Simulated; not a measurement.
## Rh: geometry relaxation (part 1 of 2)

System: Rh (slab, 3 atoms in the cell).
Method: DFT PBE+D3(BJ), scalar-relativistic, plane waves, PAW, PAW set soft_1, no spin polarisation.

The structure derives from an entry of the Crystallography Open Database. The input holds or restrains some coordinates. Forces given for the steps count only the free coordinates. Figures and captions count atoms from 1; the log counts them from 0 in places.

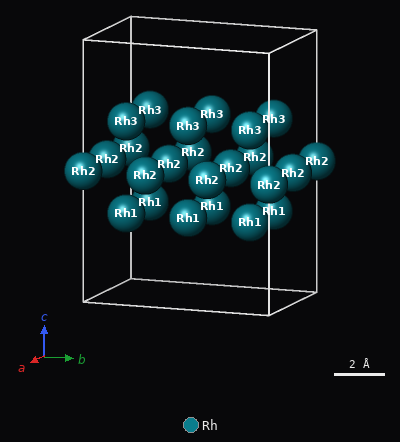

Figure 1. The structure as given in the input (spheres-only view of the 2 × 3 repeat of the cell, with the vacuum cut short, seen slightly off an axis; atoms are numbered from 1 in the order of the input). An atom can appear more than once, as a periodic image.

The input:
```yaml
crystal:
  lattice:
    - [2.682508022, 0.0, 0.0]
    - [0.0, 2.682508022, 0.0]
    - [0.0, 0.0, 17.7936392259]
  atoms:
    - { symbol: Rh, position: [0.5, 0.5, 0.3933990069] }
    - { symbol: Rh, position: [0.0, 0.0, 0.5] }
    - { symbol: Rh, position: [0.5, 0.5, 0.6066009931] }
basis:
  ecutwfc: 420
kpoints:
  mp_grid: { grid: [11, 11, 1] }
hamiltonian:
  xc: pbe
  pseudopotentials: { kind: paw, paw: { folder: soft_1 } }
  dispersion: d3bj
scf:
  occupations: { method: gaussian, width: 0.1 }
output:
  forces: true
  eigenvalues: true
relax:
  adjacent_minimum: "off"
  f_tol: 0.03
  max_steps: 50
  constraints: [{ sites: [0] }]
efield:
  axis: 3
  dipole_correction: true
  ramp_width: 0.04
```

Launched with:
```bash
dft run input.yaml --threads 2 --pin off --max-ram 6144MiB --backend cpu --events-out ev --progress --plain --runs-dir out
```

Output:
```
Engine: dft, aarch64-unknown-linux-gnu
Pseudopotentials: kind: paw
Pseudopotential: Rh, paw, valence charge 17, recommended cutoff 420 eV (normal), [file]
Functional definition: PBE
  parameter kappa = 0.804
  parameter beta = 0.06672455060314922
  exchange = pbe_x(kappa = kappa, mu = beta*pi^2/3)
  correlation = pbe_c(beta = beta)
Crystal: 3 atoms, lattice volume = 128.040 Å³
Basis set: ecut = 420 eV, 2535 PW (Γ), exchange–correlation on 36×36×240 points (8 copies of the dense FFT grid, shifted against one another)
Bands: 31, of which v1, the nominal top of the filled ones, is band 26 counted from 1 (25 counted from 0)
Symmetry: 8 space group operations
k-points: 21 of 121
Non-local potential: Rh, projectors of the file, l = 0: 3, l = 1: 2, l = 2: 2, l = 3: 1
PAW form: soft (Blöchl's): semilocal exchange-correlation on the pseudo side does not see the compensation charge
PAW one-centre angular grid: Rh, 590 points (default); XC on 64 Gauss nodes
Initial density: superposition of atomic densities (neutral atoms: chi_scale 0, normalization atom)
Initial wavefunctions: pseudopotential atomic-orbital guess
Functional: x = pbe(κ = 0.804, μ = 0.2195149727645171), c = pbe(β = 0.06672455060314922)
SCF iter   1: F=—  HF=-19209.136292 eV  |F-HF|=—  |Δ(HF+E_count)|=         —  Δρ=5.26e-2  dr2=4.45e0  ethr=3.10e-3  p=0.000 e·Å  D=6.51e-14 V/Å  ΔV_dip=-0.00 eV  dr2_dipole=2.79e-7  V_vac-E_F(+/−)=5.73/5.73 eV  ⟨swp⟩=7.9  Hψ=2940  notcnv=0
efield: sawtooth ramp at fractional position 0.9800 (placed from the atoms, in the widest stretch of the axis that holds none; the zero of the levels goes with the place), width 0.0400; the density the first Hamiltonian is built on has a dipole p = 0.000 e·Å; the dipole correction subtracts the counter field D = 6.51e-14 V/Å, which shifts the + side's vacuum level by -0.00 eV against the − side's; the planar-averaged density in the ramp window peaks in size at 7.9e-6 e/Å³
preconditioner: auto → LDOS  [metal: Δε(μ)=0.040 eV  Ē_g=5.503 eV  σ=0.100 eV  W_gap=0.22  n_scr=12 (ndim 8)  ℏωp=17.1 eV  f_vac=0.586  D(μ)=6.01/eV (n_scr^D=52)  β→1.0]
SCF iter   2: F=—  HF=-19210.135122 eV  |F-HF|=—  |Δ(HF+E_count)|=   9.99e-1  Δρ=6.99e-2  dr2=7.68e0  ethr=3.10e-3  p=-0.000 e·Å  D=-5.10e-5 V/Å  ΔV_dip=0.00 eV  dr2_dipole=5.12e-9  V_vac-E_F(+/−)=5.07/5.07 eV  ⟨swp⟩=3.2  Hψ=1855  notcnv=0  defer=8
SCF iter   3: F=—  HF=-19207.985165 eV  |F-HF|=—  |Δ(HF+E_count)|=    2.15e0  Δρ=1.67e-2  dr2=3.37e-1  ethr=3.10e-3  p=-0.000 e·Å  D=-2.08e-6 V/Å  ΔV_dip=0.00 eV  dr2_dipole=1.89e-8  V_vac-E_F(+/−)=5.23/5.23 eV  ⟨swp⟩=2.8  Hψ=1602  notcnv=0  defer=6
SCF iter   4: F=—  HF=-19207.880434 eV  |F-HF|=—  |Δ(HF+E_count)|=   1.05e-1  Δρ=2.99e-3  dr2=1.60e-2  ethr=6.61e-4  p=-0.000 e·Å  D=-6.06e-7 V/Å  ΔV_dip=0.00 eV  dr2_dipole=7.48e-11  V_vac-E_F(+/−)=5.09/5.09 eV  ⟨swp⟩=3.1  Hψ=1442  notcnv=0  defer=6
SCF iter   5: F=—  HF=-19207.879076 eV  |F-HF|=—  |Δ(HF+E_count)|=   1.36e-3  Δρ=1.14e-3  dr2=4.30e-3  ethr=3.14e-5  p=0.000 e·Å  D=1.78e-7 V/Å  ΔV_dip=-0.00 eV  dr2_dipole=2.15e-9  V_vac-E_F(+/−)=5.04/5.04 eV  ⟨swp⟩=2.4  Hψ=965  notcnv=0  defer=6
SCF iter   6: F=—  HF=-19207.879229 eV  |F-HF|=—  |Δ(HF+E_count)|=   1.53e-4  Δρ=6.52e-4  dr2=5.50e-4  ethr=8.42e-6  p=0.000 e·Å  D=2.08e-6 V/Å  ΔV_dip=-0.00 eV  dr2_dipole=2.01e-9  V_vac-E_F(+/−)=4.97/4.97 eV  ⟨swp⟩=2.5  Hψ=1036  notcnv=0  defer=6
SCF iter   7: F=—  HF=-19207.879176 eV  |F-HF|=—  |Δ(HF+E_count)|=   5.26e-5  Δρ=1.19e-4  dr2=1.87e-5  ethr=4.41e-8  p=-0.000 e·Å  D=-8.94e-7 V/Å  ΔV_dip=0.00 eV  dr2_dipole=5.45e-10  V_vac-E_F(+/−)=4.96/4.96 eV  ⟨swp⟩=9.3  Hψ=3696  notcnv=0
SCF iter   8: F=-19207.879186 eV  HF=-19207.879191 eV  |F-HF|=5.00e-6  |Δ(HF+E_count)|=   1.48e-5  Δρ=6.09e-5  dr2=6.68e-6  ethr=3.67e-8  p=0.000 e·Å  D=1.59e-6 V/Å  ΔV_dip=-0.00 eV  dr2_dipole=1.25e-9  V_vac-E_F(+/−)=4.96/4.96 eV  ⟨swp⟩=8.3  Hψ=2781  notcnv=0
SCF 1 converged in 8 iterations: F = -19207.879186 eV  dr2 = 6.68e-6
  greatest PAW one-centre occupation: 1.000 electrons in one spin orbital (limit 2), on the Rh atom at site 1 (counted from 0), in its partial waves of l = 0
relax step   1: F+E_penalty+E_count = -19207.87918587 eV  Δ(F+E_penalty+E_count) = +0.000e0 eV  max|allowed force component| = 4.581e-1 eV/Å  Δτ_max = 0.0000 Å  (8 SCF iters, dr2 threshold 2.25e-5 eV, accepted)
Initial density: handed on by an earlier stage of this run
Initial wavefunctions: those handed on with the density
iter 1 solved again at ethr=2.94e-3 eV; its pass at ethr=3.10e-3 eV (dr2=1.50e0 eV) is discarded
SCF iter   1: F=—  HF=-19207.933686 eV  |F-HF|=—  |Δ(HF+E_count)|=         —  Δρ=1.62e-2  dr2=1.48e0  ethr=2.94e-3  p=0.000 e·Å  D=1.60e-6 V/Å  ΔV_dip=-0.00 eV  dr2_dipole=3.82e-1  V_vac-E_F(+/−)=4.91/4.91 eV  ⟨swp⟩=1.0  Hψ=2841  notcnv=0  defer=4
efield: sawtooth ramp at fractional position 0.9800 (handed on by an earlier solve), width 0.0400; the density the first Hamiltonian is built on has a dipole p = 0.000 e·Å; the dipole correction subtracts the counter field D = 1.60e-6 V/Å, which shifts the + side's vacuum level by -0.00 eV against the − side's; the planar-averaged density in the ramp window peaks in size at 3.1e-5 e/Å³
preconditioner: auto → LDOS  [metal: Δε(μ)=0.015 eV  Ē_g=5.505 eV  σ=0.100 eV  W_gap=0.09  n_scr=12 (ndim 8)  ℏωp=17.1 eV  f_vac=0.600  D(μ)=5.96/eV (n_scr^D=52)  β→1.0]
SCF iter   2: F=—  HF=-19207.902456 eV  |F-HF|=—  |Δ(HF+E_count)|=   3.12e-2  Δρ=6.84e-3  dr2=4.81e-2  ethr=2.90e-3  p=-0.004 e·Å  D=-5.94e-3 V/Å  ΔV_dip=0.11 eV  dr2_dipole=4.64e-3  V_vac-E_F(+/−)=5.03/4.92 eV  ⟨swp⟩=2.0  Hψ=742  notcnv=0  defer=4
SCF iter   3: F=—  HF=-19207.897456 eV  |F-HF|=—  |Δ(HF+E_count)|=   5.00e-3  Δρ=4.17e-3  dr2=2.39e-2  ethr=9.43e-5  p=0.002 e·Å  D=2.54e-3 V/Å  ΔV_dip=-0.05 eV  dr2_dipole=8.56e-4  V_vac-E_F(+/−)=4.90/4.95 eV  ⟨swp⟩=2.6  Hψ=1300  notcnv=0  defer=7
SCF iter   4: F=—  HF=-19207.893993 eV  |F-HF|=—  |Δ(HF+E_count)|=   3.46e-3  Δρ=6.21e-4  dr2=6.59e-4  ethr=4.69e-5  p=-0.000 e·Å  D=-2.07e-4 V/Å  ΔV_dip=0.00 eV  dr2_dipole=1.32e-5  V_vac-E_F(+/−)=4.95/4.94 eV  ⟨swp⟩=2.0  Hψ=955  notcnv=0  defer=7
SCF iter   5: F=—  HF=-19207.894012 eV  |F-HF|=—  |Δ(HF+E_count)|=   1.98e-5  Δρ=2.51e-4  dr2=2.16e-4  ethr=1.29e-6  p=-0.000 e·Å  D=-1.25e-4 V/Å  ΔV_dip=0.00 eV  dr2_dipole=1.70e-5  V_vac-E_F(+/−)=4.94/4.94 eV  ⟨swp⟩=3.0  Hψ=1176  notcnv=0  defer=8
SCF iter   6: F=—  HF=-19207.894022 eV  |F-HF|=—  |Δ(HF+E_count)|=   9.54e-6  Δρ=1.30e-4  dr2=4.45e-5  ethr=4.24e-7  p=-0.000 e·Å  D=-3.70e-5 V/Å  ΔV_dip=0.00 eV  dr2_dipole=5.58e-10  V_vac-E_F(+/−)=4.94/4.94 eV  ⟨swp⟩=2.3  Hψ=913  notcnv=0  defer=8
SCF iter   7: F=-19207.894031 eV  HF=-19207.894036 eV  |F-HF|=4.79e-6  |Δ(HF+E_count)|=   1.43e-5  Δρ=5.53e-5  dr2=8.83e-6  ethr=2.57e-8  p=-0.000 e·Å  D=-8.17e-5 V/Å  ΔV_dip=0.00 eV  dr2_dipole=1.21e-8  V_vac-E_F(+/−)=4.94/4.93 eV  ⟨swp⟩=10.1  Hψ=2969  notcnv=0
SCF 2 converged in 7 iterations: F = -19207.894031 eV  dr2 = 8.83e-6
relax step   2: F+E_penalty+E_count = -19207.89403149 eV  Δ(F+E_penalty+E_count) = -1.485e-2 eV  max|allowed force component| = 3.166e-1 eV/Å  Δτ_max = 0.1659 Å  (7 SCF iters, dr2 threshold 1.31e-5 eV, accepted)
iter 1 solved again at ethr=2.83e-4 eV; its pass at ethr=3.10e-3 eV (dr2=1.44e-1 eV) is discarded
SCF iter   1: F=—  HF=-19207.908545 eV  |F-HF|=—  |Δ(HF+E_count)|=         —  Δρ=5.31e-3  dr2=1.54e-1  ethr=2.83e-4  p=-0.000 e·Å  D=-8.17e-5 V/Å  ΔV_dip=0.00 eV  dr2_dipole=4.02e-2  V_vac-E_F(+/−)=4.95/4.95 eV  ⟨swp⟩=1.3  Hψ=2403  notcnv=0  defer=8
efield: sawtooth ramp at fractional position 0.9800 (handed on by an earlier solve), width 0.0400; the density the first Hamiltonian is built on has a dipole p = -0.000 e·Å; the dipole correction subtracts the counter field D = -8.17e-5 V/Å, which shifts the + side's vacuum level by +0.00 eV against the − side's; the planar-averaged density in the ramp window peaks in size at 3.6e-5 e/Å³
preconditioner: auto → LDOS  [metal: Δε(μ)=0.018 eV  Ē_g=5.429 eV  σ=0.100 eV  W_gap=0.10  n_scr=12 (ndim 8)  ℏωp=17.1 eV  f_vac=0.595  D(μ)=6.30/eV (n_scr^D=60)  β→1.0]
SCF iter   2: F=—  HF=-19207.905036 eV  |F-HF|=—  |Δ(HF+E_count)|=   3.51e-3  Δρ=2.02e-3  dr2=8.40e-3  ethr=2.83e-4  p=0.001 e·Å  D=1.87e-3 V/Å  ΔV_dip=-0.03 eV  dr2_dipole=2.39e-3  V_vac-E_F(+/−)=4.92/4.95 eV  ⟨swp⟩=1.8  Hψ=744  notcnv=0  defer=8
SCF iter   3: F=—  HF=-19207.904411 eV  |F-HF|=—  |Δ(HF+E_count)|=   6.25e-4  Δρ=1.75e-3  dr2=3.95e-3  ethr=1.65e-5  p=-0.001 e·Å  D=-1.36e-3 V/Å  ΔV_dip=0.02 eV  dr2_dipole=2.22e-5  V_vac-E_F(+/−)=4.96/4.93 eV  ⟨swp⟩=3.4  Hψ=1513  notcnv=0  defer=8
SCF iter   4: F=—  HF=-19207.903487 eV  |F-HF|=—  |Δ(HF+E_count)|=   9.24e-4  Δρ=2.73e-4  dr2=2.18e-4  ethr=7.74e-6  p=-0.000 e·Å  D=-8.86e-5 V/Å  ΔV_dip=0.00 eV  dr2_dipole=1.30e-5  V_vac-E_F(+/−)=4.94/4.94 eV  ⟨swp⟩=2.0  Hψ=928  notcnv=0  defer=8
SCF iter   5: F=—  HF=-19207.903514 eV  |F-HF|=—  |Δ(HF+E_count)|=   2.65e-5  Δρ=1.58e-4  dr2=5.01e-5  ethr=4.28e-7  p=-0.000 e·Å  D=-1.55e-5 V/Å  ΔV_dip=0.00 eV  dr2_dipole=4.96e-7  V_vac-E_F(+/−)=4.94/4.94 eV  ⟨swp⟩=2.6  Hψ=1060  notcnv=0  defer=8
SCF iter   6: F=—  HF=-19207.903524 eV  |F-HF|=—  |Δ(HF+E_count)|=   1.01e-5  Δρ=7.90e-5  dr2=1.69e-5  ethr=9.82e-8  p=-0.000 e·Å  D=-4.92e-5 V/Å  ΔV_dip=0.00 eV  dr2_dipole=6.88e-8  V_vac-E_F(+/−)=4.94/4.94 eV  ⟨swp⟩=2.0  Hψ=876  notcnv=0  defer=8
SCF iter   7: F=-19207.903528 eV  HF=-19207.903529 eV  |F-HF|=1.01e-6  |Δ(HF+E_count)|=   4.94e-6  Δρ=2.59e-5  dr2=2.42e-6  ethr=1.23e-8  p=-0.000 e·Å  D=-8.88e-6 V/Å  ΔV_dip=0.00 eV  dr2_dipole=1.57e-7  V_vac-E_F(+/−)=4.94/4.94 eV  ⟨swp⟩=9.7  Hψ=2765  notcnv=0
SCF 3 converged in 7 iterations: F = -19207.903528 eV  dr2 = 2.42e-6
relax step   3: F+E_penalty+E_count = -19207.90352797 eV  Δ(F+E_penalty+E_count) = -9.496e-3 eV  max|allowed force component| = 1.314e-2 eV/Å  Δτ_max = 0.0597 Å  (7 SCF iters, dr2 threshold 6.27e-6 eV, accepted)
iter 1 solved again at ethr=4.68e-9 eV; its pass at ethr=3.10e-3 eV (dr2=2.39e-6 eV) is discarded
```

Run time: a run of the PBE+D3(BJ) relaxation behind this (3 atoms in its input) took 14 s (wall time) on 2 threads of Arm Neoverse V2, with a peak memory of 0.36 GiB. The host was shared, and the program was a development build.
